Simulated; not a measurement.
# Charge state −1 of H_F in LiF (Fm-3m)

Aim: the structure, spin and electronic states of H_F in LiF (Fm-3m) with charge −1. The model is a cell of 54 host atoms with 1 F taken out and 1 H put in.

Method: plane-wave PAW DFT, PBEsol and HSE06; relaxation and single points of a defect supercell at fixed charge in a uniform background.

## (1) The starting structure

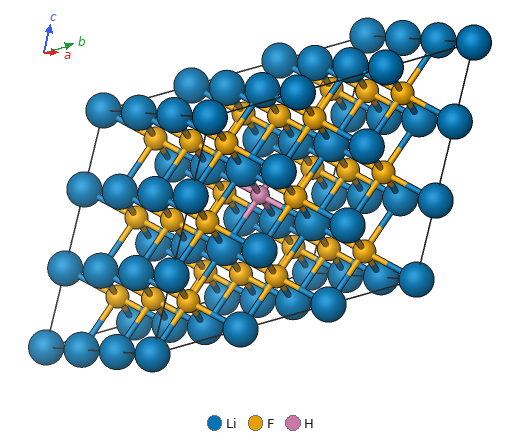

Start, viewed slightly off an axis; lithium blue, fluorine orange, hydrogen pink. Bonds to atoms that aren't drawn are left out. Some periodic images of atoms are drawn too.

The cell holds 54 atoms: 27 Li, 26 F and 1 H. Its edges and angles: a = 8.499 Å, b = 8.499 Å, c = 8.499 Å, α = 60.0°, β = 60.0°, γ = 60.0°. It derives from LiF (space group Fm-3m). Nearest the centre at fractional (0.500, 0.500, 0.500): H28 at 0.00 Å, Li47 at 2.00 Å, Li45 at 2.00 Å, Li51 at 2.00 Å, Li35 at 2.00 Å, Li33 at 2.00 Å, Li29 at 2.00 Å, F44 at 2.83 Å. The cell carries charge −1.

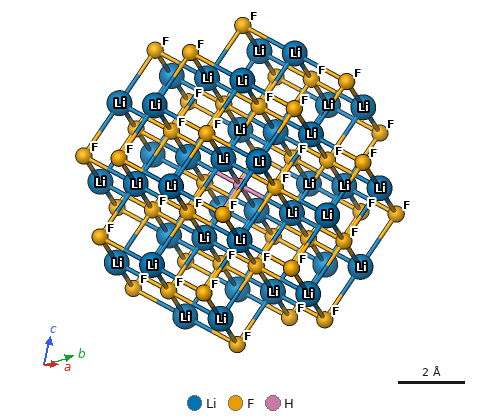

The atoms within 5 Å of the centre.

Structure file:

```xyz
54
Lattice="0.0000 6.0099 6.0099 6.0099 0.0000 6.0099 6.0099 6.0099 0.0000" Properties=species:S:1:pos:R:3 pbc="T T T"
Li    0.0000    0.0000    0.0000
F     2.0033    2.0033    2.0033
Li    2.0033    2.0033    0.0000
F     4.0066    4.0066    2.0033
Li    4.0066    4.0066    0.0000
F     6.0099    6.0099    2.0033
Li    2.0033    0.0000    2.0033
F     4.0066    2.0033    4.0066
Li    4.0066    2.0033    2.0033
F     6.0099    4.0066    4.0066
Li    6.0099    4.0066    2.0033
F     8.0132    6.0099    4.0066
Li    4.0066    0.0000    4.0066
F     6.0099    2.0033    6.0099
Li    6.0099    2.0033    4.0066
F     8.0132    4.0066    6.0099
Li    8.0132    4.0066    4.0066
F    10.0165    6.0099    6.0099
Li    0.0000    2.0033    2.0033
F     2.0033    4.0066    4.0066
Li    2.0033    4.0066    2.0033
F     4.0066    6.0099    4.0066
Li    4.0066    6.0099    2.0033
F     6.0099    8.0132    4.0066
Li    2.0033    2.0033    4.0066
F     4.0066    4.0066    6.0099
Li    4.0066    4.0066    4.0066
H     6.0099    6.0099    6.0099
Li    6.0099    6.0099    4.0066
F     8.0132    8.0132    6.0099
Li    4.0066    2.0033    6.0099
F     6.0099    4.0066    8.0132
Li    6.0099    4.0066    6.0099
F     8.0132    6.0099    8.0132
Li    8.0132    6.0099    6.0099
F    10.0165    8.0132    8.0132
Li    0.0000    4.0066    4.0066
F     2.0033    6.0099    6.0099
Li    2.0033    6.0099    4.0066
F     4.0066    8.0132    6.0099
Li    4.0066    8.0132    4.0066
F     6.0099   10.0165    6.0099
Li    2.0033    4.0066    6.0099
F     4.0066    6.0099    8.0132
Li    4.0066    6.0099    6.0099
F     6.0099    8.0132    8.0132
Li    6.0099    8.0132    6.0099
F     8.0132   10.0165    8.0132
Li    4.0066    4.0066    8.0132
F     6.0099    6.0099   10.0165
Li    6.0099    6.0099    8.0132
F     8.0132    8.0132   10.0165
Li    8.0132    8.0132    8.0132
F    10.0165   10.0165   10.0165
```

Screening for the image-charge correction: ε∞ = 2.09, ε0 = 9.46, from a response run on this crystal (DFPT, PBEsol) at that run's own cell.

The cell's shortest repeat is 8.5 Å.

The run is spin-polarised, with the moment locked to 1 μB.

## (2) Geometry, PBEsol

Random displacements of about 0.05 Å break the site symmetry at the start, so that the relaxation can reach a distorted minimum if there is one. Forces are taken at one point at (¼, ¼, ¼). The cell holds 1 electron more than the neutral one, with a uniform background that keeps it neutral on the whole. The electron count is odd, so at least one spin is unpaired; this run locks the moment at 1 μB.

The input, qm1_M1.relax/input.yaml:

```yaml
crystal:
  lattice:
    - [0.0, 2.00329385, 2.00329385]
    - [2.00329385, 0.0, 2.00329385]
    - [2.00329385, 2.00329385, 0.0]
  atoms:
    - { symbol: Li, position: [0.0, 0.0, 0.0] }
    - { symbol: F, position: [0.5, 0.5, 0.5] }
  supercell: [3, 3, 3]
  defects: [{ substitution: { at: 27, symbol: H } }]
total_charge: -1
basis:
  ecutwfc: 420
  xc_grid: 2
hamiltonian:
  xc: pbesol
  pseudopotentials: { kind: paw, paw: { folder: soft_1 }, xc_functional: pbe }
kpoints:
  mp_grid: { grid: [1, 1, 1], shift: [0.25, 0.25, 0.25] }
magnetization:
  spin_polarized: true
  initial_magnetization: 1
  spin_locking: { lock_magnetization: hard }
scf:
  occupations: { method: fixed }
  max_iter: 80
output:
  forces: true
  charged_corrections:
    epsilon: 2.09
    static_epsilon: 9.46
    defect_position: [0.5, 0.5, 0.5]
relax:
  f_tol: 0.02
  max_steps: 60
  random_displacement: { amplitude: 0.05, seed: 3658 }
checkpoint:
  write: "../qm1_M1.relax.run"
  compress: false
  write_wavefunctions: true
  write_every: 100000
```

Command:

```
$ dft run input.yaml --threads 4 --pin off --max-ram 14131MiB --backend cpu --events-out ev --progress --plain --runs-dir out
```

Numbers of over 12 decimals in the logs are rounded to 6 here.

What it wrote:

```text
[... repeated set-up lines and file paths are left out, and long positions are rounded to six places ...]
Engine: dft, aarch64-unknown-linux-gnu
Pseudopotentials: kind: paw
Pseudopotential: Li, paw, valence charge 3, recommended cutoff 420 eV (normal), soft_1/Li.paw
Pseudopotential: F, paw, valence charge 7, recommended cutoff 420 eV (normal), soft_1/F.paw
Pseudopotential: H, paw, valence charge 1, recommended cutoff 420 eV (normal), soft_1/H.paw
Functional definition: PBEsol
  exchange = pbesol_x
  correlation = pbesol_c
Crystal: 54 atoms, lattice volume = 434.138 Å³
Basis set: ecut = 420 eV, 8441 PW (Γ), exchange–correlation on 120×120×120 points (8 copies of the dense FFT grid, shifted against one another)
Bands: 187, of which v1, the nominal top of the filled ones, is band 133 counted from 1 (132 counted from 0)
Symmetry: 1 space group operations
k-points: 1
Non-local potential: Li, projectors of the file, l = 0: 3, l = 1: 2, l = 2: 1
Non-local potential: F, projectors of the file, l = 0: 2, l = 1: 2, l = 2: 1
Non-local potential: H, projectors of the file, l = 0: 2, l = 1: 1
PAW form: soft (Blöchl's): semilocal exchange-correlation on the pseudo side does not see the compensation charge
PAW frozen core: F, regenerated for the run's functional, and the local potential with it (the file was generated under x = pbe(κ = 0.804, μ = 0.219515), c = pbe(β = 0.066725))
PAW one-centre angular grid: Li, 110 points (default); XC on 64 Gauss nodes
PAW one-centre angular grid: F, 110 points (default); XC on 64 Gauss nodes
PAW one-centre angular grid: H, 110 points (default); XC on 64 Gauss nodes
Initial density: superposition of atomic densities (chi_scale 0.1, normalization cell, long waves kept (reshape's long-wave potential 0.35 eV rms))
Starting moments: Σ|m| = 1 μB on 54 of 54 sites
Initial wavefunctions: pseudopotential atomic-orbital guess
Functional: x = pbesol(κ = 0.804, μ = 0.123457), c = pbesol(β = 0.046)
SCF iter   1: F=—  HF=-26381.183450 eV  |F-HF|=—  |Δ(HF+E_count)|=         —  Δρ=3.86e-2 (↑3.80e-2 ↓3.86e-2)  dr2=2.15e1  dr2_m=7.92e-2  M=1.000 μB ∫|m|=1.007 μB  β_m=0.30  ethr=3.10e-3  ⟨swp⟩=4.0  Hψ=1213  notcnv=0  defer=98
preconditioner: auto → Resta (q_TF=auto, 2.513 Å⁻¹)  ε∞=3.3  [insulator: Δε(μ)=0.271 eV  Ē_g=14.739 eV  n_scr=112 (ndim 8)  ℏωp=22.5 eV  f_vac=0.000  ε∞_Penn≈3.3]
spin=Collinear: Resta preconditioning applied to the charge; magnetization (m = ρ↑ − ρ↓) channel mixes plain (no charge-response kernel on spin).
SCF iter   2: F=—  HF=-26378.910759 eV  |F-HF|=—  |Δ(HF+E_count)|=    2.27e0  Δρ=2.32e-2 (↑2.14e-2 ↓2.32e-2)  dr2=7.34e0  dr2_m=1.85e-2  M=1.000 μB ∫|m|=1.004 μB  β_m=0.47  ethr=3.10e-3  ⟨swp⟩=2.0  Hψ=484  notcnv=0  defer=102
SCF iter   3: F=—  HF=-26379.203011 eV  |F-HF|=—  |Δ(HF+E_count)|=   2.92e-1  Δρ=8.87e-3 (↑8.09e-3 ↓8.87e-3)  dr2=8.41e-1  dr2_m=1.11e-2  M=1.000 μB ∫|m|=1.025 μB  β_m=0.61  ethr=2.77e-3  ⟨swp⟩=2.0  Hψ=402  notcnv=0  defer=97
SCF iter   4: F=—  HF=-26379.297789 eV  |F-HF|=—  |Δ(HF+E_count)|=   9.48e-2  Δρ=1.82e-3 (↑1.72e-3 ↓1.82e-3)  dr2=4.58e-2  dr2_m=6.55e-4  M=1.000 μB ∫|m|=1.029 μB  β_m=0.70  ethr=3.17e-4  ⟨swp⟩=2.5  Hψ=415  notcnv=0  defer=103
SCF iter   5: F=—  HF=-26379.311669 eV  |F-HF|=—  |Δ(HF+E_count)|=   1.39e-2  Δρ=6.98e-4 (↑6.23e-4 ↓6.98e-4)  dr2=4.68e-3  dr2_m=6.79e-5  M=1.000 μB ∫|m|=1.030 μB  β_m=0.75  ethr=1.73e-5  ⟨swp⟩=2.5  Hψ=506  notcnv=0  defer=105
SCF iter   6: F=—  HF=-26379.314000 eV  |F-HF|=—  |Δ(HF+E_count)|=   2.33e-3  Δρ=3.50e-4 (↑3.50e-4 ↓3.05e-4)  dr2=1.01e-3  dr2_m=7.87e-6  M=1.000 μB ∫|m|=1.030 μB  β_m=0.70  ethr=1.77e-6  ⟨swp⟩=2.0  Hψ=513  notcnv=0  defer=105
SCF iter   7: F=—  HF=-26379.314061 eV  |F-HF|=—  |Δ(HF+E_count)|=   6.10e-5  Δρ=4.47e-5 (↑4.47e-5 ↓4.30e-5)  dr2=3.30e-5  dr2_m=3.86e-7  M=1.000 μB ∫|m|=1.030 μB  β_m=0.85  ethr=3.82e-7  ⟨swp⟩=2.5  Hψ=470  notcnv=0  defer=105
SCF iter   8: F=—  HF=-26379.314078 eV  |F-HF|=—  |Δ(HF+E_count)|=   1.70e-5  Δρ=1.22e-5 (↑1.21e-5 ↓1.22e-5)  dr2=1.91e-6  dr2_m=2.79e-8  M=1.000 μB ∫|m|=1.030 μB  β_m=0.85  ethr=3.77e-9  ⟨swp⟩=3.5  Hψ=911  notcnv=0
SCF iter   9: F=-26379.314078 eV  HF=-26379.314079 eV  |F-HF|=3.85e-7  |Δ(HF+E_count)|=   2.21e-8  Δρ=7.16e-6 (↑7.16e-6 ↓7.09e-6)  dr2=5.62e-7  dr2_m=4.95e-9  M=1.000 μB ∫|m|=1.030 μB  ethr=7.21e-10  ⟨swp⟩=2.0  Hψ=647  notcnv=0
SCF 1 converged in 9 iterations: F = -26379.314078 eV  dr2 = 5.62e-7
  greatest PAW one-centre occupation: 1.000 electrons in one spin orbital (limit 2), on the Li atom at site 48 (counted from 0), in its partial waves of l = 0
relax step   1: F+E_penalty+E_count = -26379.31407812 eV  Δ(F+E_penalty+E_count) = +0.000e0 eV  max|allowed force component| = 3.740e-1 eV/Å  Δτ_max = 0.0000 Å  (9 SCF iters, dr2 threshold 1.00e-5 eV, accepted)
[... the SCF cycles and remarks between the steps are left out from here to the last step ...]
relax step   2: F+E_penalty+E_count = -26379.45005852 eV  Δ(F+E_penalty+E_count) = -1.360e-1 eV  max|allowed force component| = 2.390e-1 eV/Å  Δτ_max = 0.0723 Å  (5 SCF iters, dr2 threshold 8.74e-6 eV, accepted)
relax step   3: F+E_penalty+E_count = -26379.60027614 eV  Δ(F+E_penalty+E_count) = -1.502e-1 eV  max|allowed force component| = 3.782e-2 eV/Å  Δτ_max = 0.0567 Å  (6 SCF iters, dr2 threshold 3.57e-6 eV, accepted)
SCF iter   1: F=—  HF=-26379.600918 eV  |F-HF|=—  |Δ(HF+E_count)|=         —  Δρ=5.54e-4 (↑5.06e-4 ↓5.54e-4)  dr2=1.91e-3  dr2_m=1.52e-5  M=1.000 μB ∫|m|=1.029 μB  β_m=0.30  ethr=8.36e-6  ⟨swp⟩=5.0  Hψ=698  notcnv=0  defer=105
SCF iter   2: F=—  HF=-26379.601317 eV  |F-HF|=—  |Δ(HF+E_count)|=   3.98e-4  Δρ=3.97e-4 (↑3.60e-4 ↓3.97e-4)  dr2=1.04e-3  dr2_m=7.21e-6  M=1.000 μB ∫|m|=1.029 μB  β_m=0.65  ethr=7.20e-7  ⟨swp⟩=1.0  Hψ=390  notcnv=0  defer=104
SCF iter   3: F=—  HF=-26379.601727 eV  |F-HF|=—  |Δ(HF+E_count)|=   4.10e-4  Δρ=4.79e-5 (↑4.13e-5 ↓4.79e-5)  dr2=2.48e-5  dr2_m=1.56e-7  M=1.000 μB ∫|m|=1.029 μB  β_m=0.60  ethr=3.91e-7  ⟨swp⟩=2.0  Hψ=539  notcnv=0  defer=100
SCF iter   4: F=—  HF=-26379.602293 eV  |F-HF|=—  |Δ(HF+E_count)|=   5.66e-4  Δρ=1.92e-5 (↑1.90e-5 ↓1.92e-5)  dr2=2.78e-6  dr2_m=9.28e-8  M=1.000 μB ∫|m|=1.029 μB  β_m=0.79  ethr=9.35e-9  ⟨swp⟩=3.0  Hψ=446  notcnv=0  defer=92
SCF iter   5: F=—  HF=-26379.602295 eV  |F-HF|=—  |Δ(HF+E_count)|=   2.05e-6  Δρ=3.38e-6 (↑3.11e-6 ↓3.38e-6)  dr2=1.27e-7  dr2_m=1.29e-9  M=1.000 μB ∫|m|=1.029 μB  β_m=0.90  ethr=1.05e-9  ⟨swp⟩=2.0  Hψ=539  notcnv=0  defer=92
SCF iter   6: F=-26379.602295 eV  HF=-26379.602295 eV  |F-HF|=1.24e-8  |Δ(HF+E_count)|=   9.16e-8  Δρ=1.44e-6 (↑1.44e-6 ↓1.43e-6)  dr2=1.90e-8  dr2_m=1.15e-10  M=1.000 μB ∫|m|=1.029 μB  ethr=3.77e-11  ⟨swp⟩=3.0  Hψ=911  notcnv=0
SCF 4 converged in 6 iterations: F = -26379.602295 eV  dr2 = 1.90e-8
relax step   4: F+E_penalty+E_count = -26379.60229494 eV  Δ(F+E_penalty+E_count) = -2.019e-3 eV  max|allowed force component| = 1.805e-2 eV/Å  Δτ_max = 0.0116 Å  (6 SCF iters, accepted)
NSCF: frozen V_eff on 1 k-points
the band table was solved once a step of the walk had ended and its energy, with any forces and stress, was formed, with the checks that follow a solve (1824 applications of the Hamiltonian). They found nothing against the state; [...]
SCF converged after 6 iterations
Stability checked in part: among states of this total moment the steps that led to this state did not find it unstable. No probe was made; neither looks for a lower state of another moment (fixed_total_moment; see scf.lower_state_search)
Magnetization: 1.0000 μB (133.0000 up, 132.0000 down)
Absolute magnetization: 1.0323 μB (∫|ρ↑−ρ↓|, with the PAW one-centre terms)
Spin contamination: 0.0004 ħ² per cell (⟨S²⟩ above its minimum at these occupations)
Per-site moments (μB) at R_I (Å): [(0.00831716, 0.827903), (0.00291955, 0.826616), (0.00591063, 0.824091), [... 51 left out ...]
Free energy (F): -26379.602295 eV
Harris-Foulkes:  -26379.602295 eV  (|F-HF|=1.24e-8)
Internal energy: -26379.602295 eV  (E = F + TS)
E sigma→0 (E₀):  -26379.602295 eV
Fermi energy:    10.073028 (↑ 10.073028, ↓ 2.879384) eV
--- Per-component energies (eV) ---
  E_band       = -3131.943917
  E_kinetic    = 5655.897516
  E_local      = -17317.818966  (includes V_loc(G=0)·N_el)
  E_nonlocal   = 1752.990500
  E_hartree    = 6018.768031
  E_xc         = -2259.685594
  E_vxc        = -2919.781250  (∫ρ·V_xc dr)
  E_paw        = -5767.046132  (= ΣΔE_a)
  E_vpaw       = -2340.805641  (= ΣTr[D̂ρ^β])
  E_aug_tail   = 0.024935  (compensation charges beyond the density's cutoff)
  E_ewald      = -14463.836095
  E_core_change = 1.103509  (= ΣΔE_core)
  E_smearing   = -0.000000  (= −TS)
  E_closure    = 0.000000  (closes the sum)
  E_deformation_potential = -15.646031  (in the stress; not in F)
  Σ components = -26379.602295   (vs F -26379.602295, Δ=0.00e0)
--- Forces (eV/Å), atoms counted from 1 ---
  atom   1  Li    -0.00022298     0.00127538    -0.00202090
  atom   2  F      0.00260418     0.00705515    -0.00594522
  [... 7 atoms left out ...]
  atom  10  F      0.00337604     0.00455535     0.00249927
  [... 13 atoms left out ...]
  atom  24  F     -0.01701647    -0.00670106     0.00722178
  [... 1 atom left out ...]
  atom  26  F      0.00537623     0.00683743    -0.00893759
  [... 1 atom left out ...]
  atom  28  H     -0.00045605     0.00038939    -0.00018519
  atom  29  Li     0.00174919     0.00035236    -0.00317315
  [... 3 atoms left out ...]
  atom  33  Li    -0.00318662    -0.00268151     0.00259028
  [... 1 atom left out ...]
  atom  35  Li     0.00473719     0.00297018    -0.00210844
  [... 9 atoms left out ...]
  atom  45  Li    -0.00462812    -0.00294183     0.00243284
  [... 1 atom left out ...]
  atom  47  Li     0.00301092     0.00232637     0.00063401
  [... 3 atoms left out ...]
  atom  51  Li    -0.00413574    -0.00083531     0.00390010
  [... 3 atoms left out ...]
  max |Σ_I F_I| component: 6.36e-6 eV/Å
--- Charged-cell corrections in eV (Makov–Payne, q = -1.000 e, ε = 9.460) ---
  F (periodic)     = -26379.602295  (uncorrected; the corrections below are reported, never added to it)
  E_corr1          = +0.290309  (monopole, q²α_M/2εL)
  F Makov-Payne    = -26379.311986  (F + E_corr1; no measured alignment; for a localised charge, not one spread in a band: unchecked)
  no potential alignment in this run, which stands beside a crystal: run the host's input off dft write-host-input, and read the two finished runs by dft place-levels (neither reads a slab, a wire or a sheet, whose cell leaves a vacuum)
--- Band table (eV) ---
  k-point 0 ↑: bands = ["-39.3316", "-39.3031", "-39.2951", "-39.2935", [... 179 left out ...] "18.1061", "18.4886", "18.9116", "18.9222"]
  k-point 0 ↓: bands = ["-39.3145", "-39.2858", "-39.2780", "-39.2765", [... 179 left out ...] "18.2447", "18.6162", "18.9942", "19.0043"]
--- Relaxed structure (4 steps of the walk, 4 accepted, 0 SCFs on fresh bases) ---
  F+E_penalty+E_count = -26379.60229494 eV   max|allowed force component| = 1.805e-2 eV/Å
  atoms:
    - { symbol: Li, position: [8.265357555697371e-5, 0.000211, 0.000401] }
    - { symbol: F, position: [0.166850, 0.167022, 0.166950] }
    [... 7 atoms left out ...]
    - { symbol: F, position: [0.167277, 0.500698, 0.500859] }
    [... 13 atoms left out ...]
    - { symbol: F, position: [0.499928, 0.167770, 0.833217] }
    [... 1 atom left out ...]
    - { symbol: F, position: [0.500734, 0.500881, 0.167337] }
    [... 1 atom left out ...]
    - { symbol: H, position: [0.500093, 0.500187, 0.500443] }
    - { symbol: Li, position: [0.333307, 0.333359, 0.667294] }
    [... 3 atoms left out ...]
    - { symbol: Li, position: [0.333282, 0.667052, 0.333588] }
    [... 1 atom left out ...]
    - { symbol: Li, position: [0.333331, 0.666894, 0.667109] }
    [... 9 atoms left out ...]
    - { symbol: Li, position: [0.666918, 0.333528, 0.333610] }
    [... 1 atom left out ...]
    - { symbol: Li, position: [0.666928, 0.333293, 0.667216] }
    [... 3 atoms left out ...]
    - { symbol: Li, position: [0.666944, 0.667076, 0.333486] }
    [... 3 atoms left out ...]
```

Wall time 30 s (4 threads of Arm Neoverse V1, shared host); peak memory 1.2 GiB.

Step by step:

```
step  energy less that of the first step (eV)  largest force component (eV/Å)
   1                                   0.0000                          0.3740
   2                                  -0.1360                          0.2390
   3                                  -0.2862                          0.0378
   4                                  -0.2882                          0.0181
```

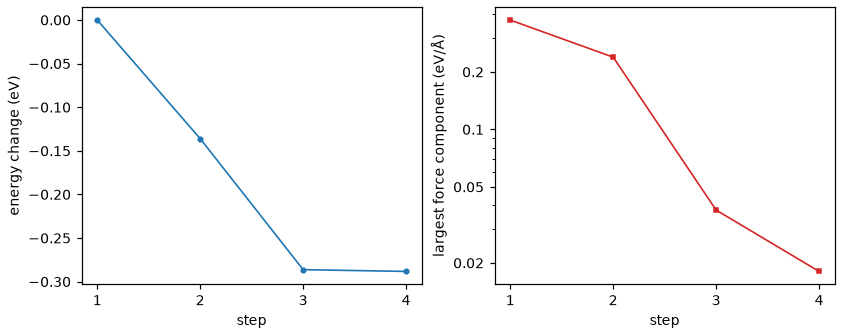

Energy and largest force along the relaxation.

The atoms that moved most (Å, from the sites as typed, ahead of the random displacement, the mean shift of all atoms taken out):

| atom | dx | dy | dz | length |
| --- | --- | --- | --- | --- |
| F26 | 0.006 | 0.005 | 0.008 | 0.011 |
| F46 | -0.007 | -0.006 | -0.005 | 0.011 |
| F30 | -0.005 | -0.005 | -0.008 | 0.011 |
| F34 | -0.006 | -0.006 | -0.005 | 0.011 |
| F10 | 0.006 | 0.006 | 0.006 | 0.010 |
| F22 | 0.006 | 0.006 | 0.006 | 0.010 |
| F8 | -0.006 | -0.007 | -0.004 | 0.010 |
| F36 | 0.006 | 0.006 | 0.003 | 0.009 |

The largest force component ends at 0.0181 eV/Å, within the tolerance of 0.02 eV/Å. The energy fell by 0.29 eV, counted from the randomly displaced start.

Neighbours of H28 at the end:

| atom | distance (Å) |
| --- | --- |
| Li35 | 2.004 |
| Li45 | 2.004 |
| Li47 | 2.005 |
| Li29 | 2.005 |
| Li33 | 2.005 |
| Li51 | 2.006 |
| F34 | 2.825 |
| F10 | 2.825 |
| F46 | 2.825 |
| F22 | 2.825 |
| F30 | 2.825 |
| F26 | 2.825 |
| F16 | 2.826 |
| F12 | 2.827 |
| F32 | 2.827 |
| F40 | 2.827 |

(Continued in part 2 of 3.)

[Logs are printed without paths, hosts, clocks, repeated set-up lines and the standing remarks that a program may print on its own settings, such as how far it seeks lower states.]

[Hosts, paths, dates, database ids (printed as entryN), source tags and the programs' standing remarks are cut or masked in the printed files.]

[A defect's name tells the site on which it was built; relaxed atoms can leave that site.]

[For some hosts the program warned that the k-mesh of the response run may be too coarse for force constants and the static dielectric constant; such warnings are not shown here.]
